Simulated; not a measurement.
# How K expands on heating

K, cubic, space group Im3̄m (No. 229); a = 5.215 Å. Computed with PBEsol phonons from the program in the quasi-harmonic approximation.

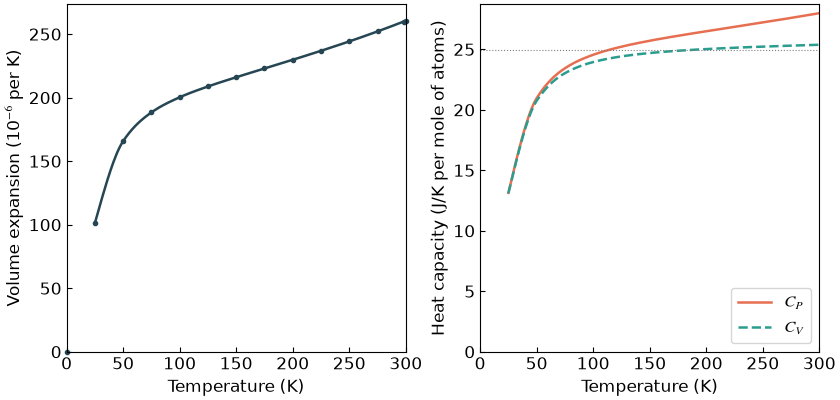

At 300 K the volume grows by 260.6 × 10⁻⁶ per kelvin, which is 86.9 × 10⁻⁶ for a length. At 300 K the heat capacity at constant pressure exceeds that at constant volume by 2.6 J/K per mole of atoms. These are quasi-harmonic values: phonons at several volumes, no other anharmonic effects.

Run time: 15 min on 4 threads of Arm Neoverse V2, shared host (DFPT phonons and thermal expansion, PBEsol, K, 1 atom, k-mesh 12×12×12, cutoff 487.2 eV, q-mesh 4×4×4).
